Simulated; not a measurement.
The input:

```
crystal:
  lattice:
    - [0.0, 2.17085644, 2.17085644]
    - [2.17085644, 0.0, 2.17085644]
    - [2.17085644, 2.17085644, 0.0]
  atoms:
    - { symbol: O, position: [0.25, 0.25, 0.25] }
    - { symbol: O, position: [0.0, 0.0, 0.0] }
basis:
  ecutwfc: 420
  ecutrho_ratio: 5
kpoints:
  mp_grid: { grid: [10, 10, 10] }
hamiltonian:
  xc: pbe
scf:
  occupations: { method: gaussian, width: 0.1 }
  convergence: { dr2_threshold: "1e-12 eV" }
output:
  forces: true
  stress: true
  eigenvalues: true
  dos: { projected: true }
magnetization:
  noncollinear: true
  spin_orbit: true
```

Command:
```bash
dft run input.yaml --threads 1 --pin off --max-ram 1331MiB --backend cpu --events-out ev --progress --plain --runs-dir out
```

What does the calculation give for the electronic structure?

It is a metal. The density of states at the Fermi level is about 1.4 per eV and cell (mean within 0.25 eV), or 0.69 per atom. By projected weight, the states within 0.3 eV of the Fermi level are O 2p almost alone. The tallest peak in the window is at 1.5 eV; by projected weight it is O 2p almost alone.

The k mesh is coarse for this system. The cell is at 6 GPa in this functional.

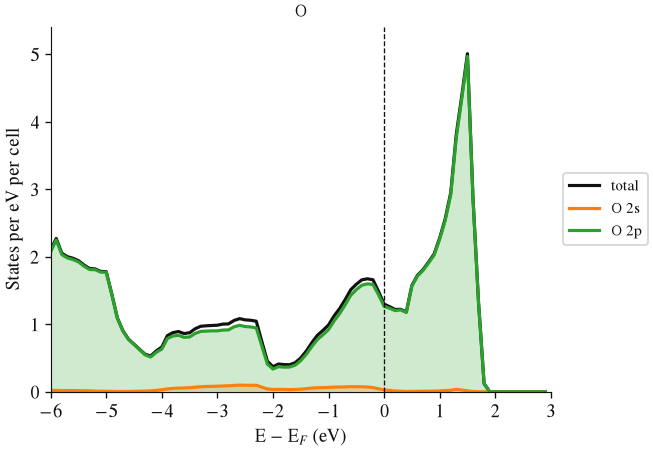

Density of states. Energies are counted from the Fermi level. The partial curves are projected on Löwdin-orthogonalised atomic shells.

Time and hardware: the PBE single point with spin-orbit coupling behind this (2 atoms in its input) took 2.6 s of wall time on one thread (processor not recorded). The program was a development build.
